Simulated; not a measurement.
## Run report: ZrPb, geometry relaxation (part 1 of 2)

The run: geometry relaxation of ZrPb (Fm-3m, 2 atoms in the cell). Method and program: DFT r2SCAN, scalar-relativistic, plane waves, PAW, no spin polarisation.

The structure was made by swapping elements on the sites of another compound; it need not be a known phase. It belongs to a series of runs on one base structure; here: C -> Pb, Ti -> Zr on all its sites, cell and atoms relaxed. Figures and captions count atoms from 1; the log counts them from 0 in places.

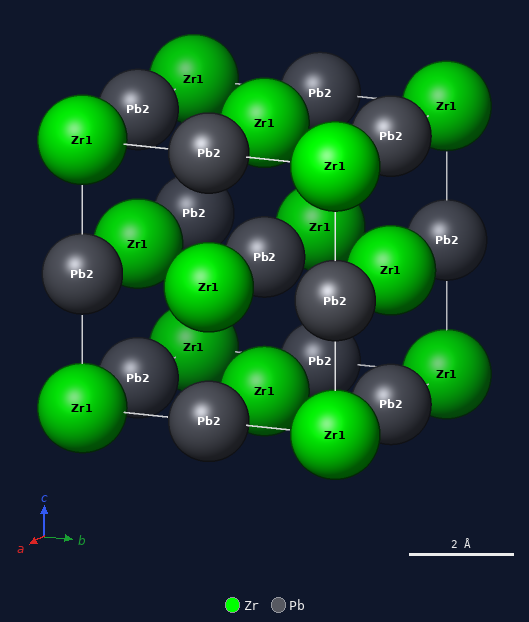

Fig. 1: The starting structure (spheres-only view of the cell 4 times as large as that of the calculation, set on its symmetry axes, seen slightly off an axis; atoms are numbered from 1 in the order of the input).

### The input
```yaml
crystal:
  lattice:
    - [0.0, 2.6646879695, 2.6646879695]
    - [2.6646879695, 0.0, 2.6646879695]
    - [2.6646879695, 2.6646879695, 0.0]
  atoms:
    - { symbol: Zr, position: [0.0, 0.0, 0.0] }
    - { symbol: Pb, position: [0.5, 0.5, 0.5] }
basis:
  ecutwfc: 500
kpoints:
  mp_grid: { grid: [6, 6, 6] }
hamiltonian:
  xc: r2scan
scf:
  occupations: { method: gaussian, width: 0.1 }
output:
  forces: true
  stress: true
  eigenvalues: true
relax:
  adjacent_minimum: "off"
  f_tol: 0.05
  max_steps: 60
  cell: { stress_tol: 0.5 }
```

Run on 1 thread of Intel Xeon @ 2.50GHz (Skylake/Cascade Lake), 189 GiB of memory available, shared host.

Launched with:
```bash
dft run input.yaml --threads 1 --pin off --max-ram 2560MiB --backend cpu --events-out ev --progress --plain --runs-dir out
```

### Output
```
Engine: dft, x86_64-unknown-linux-gnu
Pseudopotentials: kind: paw
Pseudopotential: Zr, paw, valence charge 12, recommended cutoff 500 eV (meta_gga), Zr.paw
Pseudopotential: Pb, paw, valence charge 14, recommended cutoff 500 eV (meta_gga), Pb.paw
Functional definition: r2SCAN
  parameter k0 = 0.174
  parameter k1 = 0.065
  parameter a1 = 4.9479
  exchange = r2scan_x(k0 = k0, k1 = k1, a1 = a1)
  correlation = r2scan_c
Crystal: 2 atoms, lattice volume = 37.842 Å³
Basis set: ecut = 500 eV, 941 PW (Γ), exchange–correlation on 120×120×120 points (64 copies of the dense FFT grid, shifted against one another)
Bands: 17, of which v1, the nominal top of the filled ones, is band 13 counted from 1 (12 counted from 0)
Symmetry: 48 space group operations
Space group: Fm-3m (ITA 225), of the structure as read, at distance tolerance 3.4e-5 Å
k-points: 16 of 216
Non-local potential: Zr, projectors of the file, l = 0: 3, l = 1: 2, l = 2: 2, l = 3: 2
Non-local potential: Pb, projectors of the file, l = 0: 2, l = 1: 2, l = 2: 2, l = 3: 2
PAW form: soft (Blöchl's): semilocal exchange-correlation on the pseudo side does not see the compensation charge
PAW frozen core: Zr, regenerated for the run's functional (the file was generated under x = pbe(κ = 0.804, μ = 0.2195149727645171), c = pbe(β = 0.06672455060314922))
PAW frozen core: Pb, regenerated for the run's functional (the file was generated under x = pbe(κ = 0.804, μ = 0.2195149727645171), c = pbe(β = 0.06672455060314922))
PAW one-centre angular grid: Zr, 590 points (default); XC on 160 Gauss nodes
PAW one-centre angular grid: Pb, 590 points (default); XC on 160 Gauss nodes
Initial density: superposition of atomic densities (neutral atoms: chi_scale 0, normalization atom), corrected by the library's trained network
Initial wavefunctions: pseudopotential atomic-orbital guess
Functional: x = r2scan, c = r2scan; τ floored in thin density (d = 2e-4 eV/Å³)
SCF iter   1: F=—  HF=-16114.304946 eV  |F-HF|=—  |Δ(HF+E_count)|=         —  Δρ=1.09e-2  dr2=6.12e-2  dr2_τ=5.55e-2  ethr=1.77e-3  ⟨swp⟩=6.1  Hψ=1554  notcnv=0
preconditioner: auto → none  [insulator: Δε(μ)=0.472 eV  Ē_g=19.362 eV  σ=0.100 eV  W_gap=0.63  n_scr=14 (ndim 8)  ℏωp=29.6 eV  f_vac=0.000  D(μ)=0.92/eV (n_scr^D=8)  ε∞_Penn≈3.3]
SCF iter   2: F=—  HF=-16114.397139 eV  |F-HF|=—  |Δ(HF+E_count)|=   9.22e-2  Δρ=3.55e-3  dr2=2.96e-3  dr2_τ=1.81e-3  ethr=2.36e-4  ⟨swp⟩=3.1  Hψ=697  notcnv=0  defer=1
SCF iter   3: F=—  HF=-16114.398557 eV  |F-HF|=—  |Δ(HF+E_count)|=   1.42e-3  Δρ=1.93e-3  dr2=5.97e-4  dr2_τ=5.41e-5  ethr=1.14e-5  ⟨swp⟩=2.6  Hψ=479  notcnv=0  defer=1
SCF iter   4: F=—  HF=-16114.399682 eV  |F-HF|=—  |Δ(HF+E_count)|=   1.12e-3  Δρ=4.86e-4  dr2=8.44e-5  dr2_τ=2.29e-5  ethr=2.30e-6  ⟨swp⟩=2.0  Hψ=461  notcnv=0  defer=1
SCF iter   5: F=—  HF=-16114.399671 eV  |F-HF|=—  |Δ(HF+E_count)|=   1.05e-5  Δρ=9.76e-5  dr2=4.32e-6  dr2_τ=2.26e-7  ethr=3.25e-7  ⟨swp⟩=2.9  Hψ=520  notcnv=0  defer=1
SCF iter   6: F=-16114.399672 eV  HF=-16114.399672 eV  |F-HF|=1.34e-7  |Δ(HF+E_count)|=   4.31e-7  Δρ=1.55e-5  dr2=5.10e-8  dr2_τ=3.51e-9  ethr=3.85e-10  ⟨swp⟩=6.7  Hψ=1708  notcnv=0
SCF 1 converged in 6 iterations: F = -16114.399672 eV  dr2 = 5.10e-8
  greatest PAW one-centre occupation: 0.989 electrons in one spin orbital (limit 2), on the Zr atom at site 0 (counted from 0), in its partial waves of l = 0
relax step   1: F+E_penalty+E_count = -16114.39967165 eV  Δ(F+E_penalty+E_count) = +0.000e0 eV  max|allowed force component| = 5.246e-29 eV/Å  Δτ_max = 0.0000 Å  P = +55.866 GPa  Ω = 37.842 Å³  (6 SCF iters, dr2 threshold 1.00e-7 eV, accepted)
Crystal: 2 atoms, lattice volume = 43.650 Å³
Basis set: ecut = 500 eV, 1067 PW (Γ), exchange–correlation on 120×120×120 points (64 copies of the dense FFT grid, shifted against one another)
Initial density: handed on by an earlier stage of this run
Initial wavefunctions: those handed on with the density
iter 1 solved again at ethr=4.30e-4 eV; its pass at ethr=3.10e-3 eV (dr2=1.12e-1 eV) is discarded
SCF iter   1: F=—  HF=-16115.076913 eV  |F-HF|=—  |Δ(HF+E_count)|=         —  Δρ=1.15e-2  dr2=1.16e-1  dr2_τ=3.79e-1  ethr=4.30e-4  ⟨swp⟩=1.1  Hψ=1958  notcnv=0
preconditioner: auto → none  [insulator: Δε(μ)=0.334 eV  Ē_g=14.597 eV  σ=0.100 eV  W_gap=0.63  n_scr=14 (ndim 8)  ℏωp=23.8 eV  f_vac=0.000  D(μ)=0.96/eV (n_scr^D=8)  ε∞_Penn≈3.7]
SCF iter   2: F=—  HF=-16115.760152 eV  |F-HF|=—  |Δ(HF+E_count)|=   6.83e-1  Δρ=4.95e-3  dr2=6.64e-3  dr2_τ=2.40e-3  ethr=4.30e-4  ⟨swp⟩=2.1  Hψ=499  notcnv=0
SCF iter   3: F=—  HF=-16115.758526 eV  |F-HF|=—  |Δ(HF+E_count)|=   1.63e-3  Δρ=1.94e-3  dr2=7.77e-4  dr2_τ=4.80e-5  ethr=2.55e-5  ⟨swp⟩=2.1  Hψ=450  notcnv=0
SCF iter   4: F=—  HF=-16115.758744 eV  |F-HF|=—  |Δ(HF+E_count)|=   2.18e-4  Δρ=6.02e-4  dr2=2.07e-4  dr2_τ=2.94e-5  ethr=2.99e-6  ⟨swp⟩=2.2  Hψ=449  notcnv=0
SCF iter   5: F=—  HF=-16115.758697 eV  |F-HF|=—  |Δ(HF+E_count)|=   4.68e-5  Δρ=3.08e-4  dr2=4.69e-5  dr2_τ=2.58e-6  ethr=7.95e-7  ⟨swp⟩=1.9  Hψ=300  notcnv=0
SCF iter   6: F=—  HF=-16115.758705 eV  |F-HF|=—  |Δ(HF+E_count)|=   7.92e-6  Δρ=1.06e-4  dr2=5.96e-6  dr2_τ=5.39e-7  ethr=1.80e-7  ⟨swp⟩=2.4  Hψ=487  notcnv=0
SCF iter   7: F=—  HF=-16115.758704 eV  |F-HF|=—  |Δ(HF+E_count)|=   1.32e-6  Δρ=4.39e-5  dr2=9.88e-7  dr2_τ=4.26e-8  ethr=2.29e-8  ⟨swp⟩=2.2  Hψ=370  notcnv=0
SCF iter   8: F=-16115.758704 eV  HF=-16115.758704 eV  |F-HF|=7.41e-8  |Δ(HF+E_count)|=   2.68e-7  Δρ=1.36e-5  dr2=9.77e-8  dr2_τ=6.07e-9  ethr=7.69e-10  ⟨swp⟩=6.3  Hψ=1334  notcnv=0
SCF 2 converged in 8 iterations: F = -16115.758704 eV  dr2 = 9.77e-8
relax step   2: F+E_penalty+E_count = -16115.75870371 eV  Δ(F+E_penalty+E_count) = -1.359e0 eV  max|allowed force component| = 4.266e-29 eV/Å  Δτ_max = 0.0000 Å  P = +22.754 GPa  Ω = 43.650 Å³  energy of the carried Pulay correction = -1.704e-3 eV  (8 SCF iters, dr2 threshold 2.00e-7 eV, accepted)
Crystal: 2 atoms, lattice volume = 48.778 Å³
Basis set: ecut = 500 eV, 1243 PW (Γ), exchange–correlation on 120×120×120 points (64 copies of the dense FFT grid, shifted against one another)
iter 1 solved again at ethr=2.24e-4 eV; its pass at ethr=3.10e-3 eV (dr2=5.83e-2 eV) is discarded
SCF iter   1: F=—  HF=-16115.804426 eV  |F-HF|=—  |Δ(HF+E_count)|=         —  Δρ=7.67e-3  dr2=6.06e-2  dr2_τ=2.09e-1  ethr=2.24e-4  ⟨swp⟩=1.3  Hψ=1867  notcnv=0
preconditioner: auto → none  [insulator: Δε(μ)=0.144 eV  Ē_g=13.919 eV  σ=0.100 eV  W_gap=0.58  n_scr=14 (ndim 8)  ℏωp=22.6 eV  f_vac=0.000  D(μ)=0.97/eV (n_scr^D=8)  ε∞_Penn≈3.6]
SCF iter   2: F=—  HF=-16116.206150 eV  |F-HF|=—  |Δ(HF+E_count)|=   4.02e-1  Δρ=3.59e-3  dr2=5.66e-3  dr2_τ=1.55e-3  ethr=2.24e-4  ⟨swp⟩=2.2  Hψ=543  notcnv=0
SCF iter   3: F=—  HF=-16116.204973 eV  |F-HF|=—  |Δ(HF+E_count)|=   1.18e-3  Δρ=1.46e-3  dr2=4.71e-4  dr2_τ=3.92e-5  ethr=2.18e-5  ⟨swp⟩=2.2  Hψ=444  notcnv=0
SCF iter   4: F=—  HF=-16116.205277 eV  |F-HF|=—  |Δ(HF+E_count)|=   3.03e-4  Δρ=5.69e-4  dr2=2.33e-4  dr2_τ=3.61e-5  ethr=1.81e-6  ⟨swp⟩=2.2  Hψ=444  notcnv=0
SCF iter   5: F=—  HF=-16116.205223 eV  |F-HF|=—  |Δ(HF+E_count)|=   5.39e-5  Δρ=2.11e-4  dr2=2.59e-5  dr2_τ=1.59e-6  ethr=8.96e-7  ⟨swp⟩=2.4  Hψ=394  notcnv=0
SCF iter   6: F=—  HF=-16116.205225 eV  |F-HF|=—  |Δ(HF+E_count)|=   2.51e-6  Δρ=8.88e-5  dr2=5.25e-6  dr2_τ=5.30e-7  ethr=9.96e-8  ⟨swp⟩=2.2  Hψ=484  notcnv=0
SCF iter   7: F=—  HF=-16116.205224 eV  |F-HF|=—  |Δ(HF+E_count)|=   1.23e-6  Δρ=3.25e-5  dr2=6.42e-7  dr2_τ=2.36e-8  ethr=2.02e-8  ⟨swp⟩=2.1  Hψ=349  notcnv=0
SCF iter   8: F=-16116.205224 eV  HF=-16116.205224 eV  |F-HF|=4.07e-8  |Δ(HF+E_count)|=   1.54e-7  Δρ=9.70e-6  dr2=5.53e-8  dr2_τ=3.67e-9  ethr=7.69e-10  ⟨swp⟩=5.7  Hψ=1293  notcnv=0
SCF 3 converged in 8 iterations: F = -16116.205224 eV  dr2 = 5.53e-8
relax step   3: F+E_penalty+E_count = -16116.20522393 eV  Δ(F+E_penalty+E_count) = -4.465e-1 eV  max|allowed force component| = 9.641e-29 eV/Å  Δτ_max = 0.0000 Å  P = +6.678 GPa  Ω = 48.778 Å³  energy of the carried Pulay correction = -3.021e-3 eV  (8 SCF iters, dr2 threshold 2.00e-7 eV, accepted)
Crystal: 2 atoms, lattice volume = 51.278 Å³
Basis set: ecut = 500 eV, 1291 PW (Γ), exchange–correlation on 120×120×120 points (64 copies of the dense FFT grid, shifted against one another)
iter 1 solved again at ethr=4.66e-5 eV; its pass at ethr=3.10e-3 eV (dr2=1.21e-2 eV) is discarded
SCF iter   1: F=—  HF=-16116.189126 eV  |F-HF|=—  |Δ(HF+E_count)|=         —  Δρ=3.26e-3  dr2=1.21e-2  dr2_τ=3.95e-2  ethr=4.66e-5  ⟨swp⟩=1.3  Hψ=1910  notcnv=0
preconditioner: auto → Kerker (q_TF=auto, 2.436 Å⁻¹)  [metal: Δε(μ)=0.101 eV  Ē_g=13.552 eV  σ=0.100 eV  W_gap=0.46  n_scr=14 (ndim 8)  ℏωp=22.0 eV  f_vac=0.000  D(μ)=1.04/eV (n_scr^D=8)]
SCF iter   2: F=—  HF=-16116.267071 eV  |F-HF|=—  |Δ(HF+E_count)|=   7.79e-2  Δρ=1.76e-3  dr2=3.12e-3  dr2_τ=7.53e-5  ethr=4.66e-5  ⟨swp⟩=2.0  Hψ=544  notcnv=0
preconditioner: auto → none  [insulator: Δε(μ)=0.136 eV  Ē_g=13.516 eV  σ=0.100 eV  W_gap=0.57  n_scr=14 (ndim 8)  ℏωp=22.0 eV  f_vac=0.000  D(μ)=0.99/eV (n_scr^D=8)  ε∞_Penn≈3.6]
SCF iter   3: F=—  HF=-16116.266569 eV  |F-HF|=—  |Δ(HF+E_count)|=   5.02e-4  Δρ=7.10e-4  dr2=3.46e-4  dr2_τ=4.38e-5  ethr=1.20e-5  ⟨swp⟩=2.7  Hψ=400  notcnv=0
SCF iter   4: F=—  HF=-16116.266495 eV  |F-HF|=—  |Δ(HF+E_count)|=   7.33e-5  Δρ=1.73e-4  dr2=8.21e-6  dr2_τ=3.32e-6  ethr=1.33e-6  ⟨swp⟩=2.0  Hψ=466  notcnv=0
SCF iter   5: F=—  HF=-16116.266497 eV  |F-HF|=—  |Δ(HF+E_count)|=   1.67e-6  Δρ=6.27e-5  dr2=2.76e-6  dr2_τ=2.47e-7  ethr=3.16e-8  ⟨swp⟩=2.0  Hψ=473  notcnv=0
SCF iter   6: F=-16116.266497 eV  HF=-16116.266497 eV  |F-HF|=9.85e-9  |Δ(HF+E_count)|=   7.89e-8  Δρ=1.81e-5  dr2=1.33e-7  dr2_τ=5.66e-9  ethr=7.69e-10  ⟨swp⟩=4.4  Hψ=1291  notcnv=0
SCF 4 converged in 6 iterations: F = -16116.266497 eV  dr2 = 1.33e-7
relax step   4: F+E_penalty+E_count = -16116.26649684 eV  Δ(F+E_penalty+E_count) = -6.127e-2 eV  max|allowed force component| = 4.237e-29 eV/Å  Δτ_max = 0.0000 Å  P = +1.481 GPa  Ω = 51.278 Å³  energy of the carried Pulay correction = -3.608e-3 eV  (6 SCF iters, dr2 threshold 2.00e-7 eV, accepted)
Crystal: 2 atoms, lattice volume = 52.138 Å³
Basis set: ecut = 500 eV, 1363 PW (Γ), exchange–correlation on 120×120×120 points (64 copies of the dense FFT grid, shifted against one another)
iter 1 solved again at ethr=4.18e-6 eV; its pass at ethr=3.10e-3 eV (dr2=1.09e-3 eV) is discarded
SCF iter   1: F=—  HF=-16116.261884 eV  |F-HF|=—  |Δ(HF+E_count)|=         —  Δρ=1.07e-3  dr2=1.37e-3  dr2_τ=4.27e-3  ethr=4.18e-6  ⟨swp⟩=2.8  Hψ=1853  notcnv=0
preconditioner: auto → none  [insulator: Δε(μ)=0.117 eV  Ē_g=13.414 eV  σ=0.100 eV  W_gap=0.52  n_scr=14 (ndim 8)  ℏωp=21.8 eV  f_vac=0.000  D(μ)=1.03/eV (n_scr^D=8)  ε∞_Penn≈3.6]
SCF iter   2: F=—  HF=-16116.270236 eV  |F-HF|=—  |Δ(HF+E_count)|=   8.35e-3  Δρ=6.60e-4  dr2=3.58e-4  dr2_τ=6.19e-5  ethr=4.18e-6  ⟨swp⟩=2.1  Hψ=484  notcnv=0
SCF iter   3: F=—  HF=-16116.270158 eV  |F-HF|=—  |Δ(HF+E_count)|=   7.80e-5  Δρ=2.41e-4  dr2=1.09e-5  dr2_τ=1.32e-6  ethr=1.38e-6  ⟨swp⟩=2.6  Hψ=424  notcnv=0
SCF iter   4: F=—  HF=-16116.270178 eV  |F-HF|=—  |Δ(HF+E_count)|=   2.03e-5  Δρ=6.28e-5  dr2=1.94e-6  dr2_τ=4.09e-7  ethr=4.19e-8  ⟨swp⟩=2.2  Hψ=368  notcnv=0
SCF iter   5: F=-16116.270179 eV  HF=-16116.270179 eV  |F-HF|=4.29e-8  |Δ(HF+E_count)|=   7.28e-7  Δρ=9.41e-6  dr2=4.34e-8  dr2_τ=5.99e-9  ethr=7.69e-10  ⟨swp⟩=4.1  Hψ=1452  notcnv=0
SCF 5 converged in 5 iterations: F = -16116.270179 eV  dr2 = 4.34e-8
  greatest PAW one-centre occupation: 0.990 electrons in one spin orbital (limit 2), on the Zr atom at site 0 (counted from 0), in its partial waves of l = 0
```

Cost: the r2SCAN cell relaxation behind this (2 atoms in its input) took 60 s on one thread of Intel Xeon at 2.5 GHz (Skylake/Cascade Lake). The machine was shared, so the time is rough. The program was a development build.
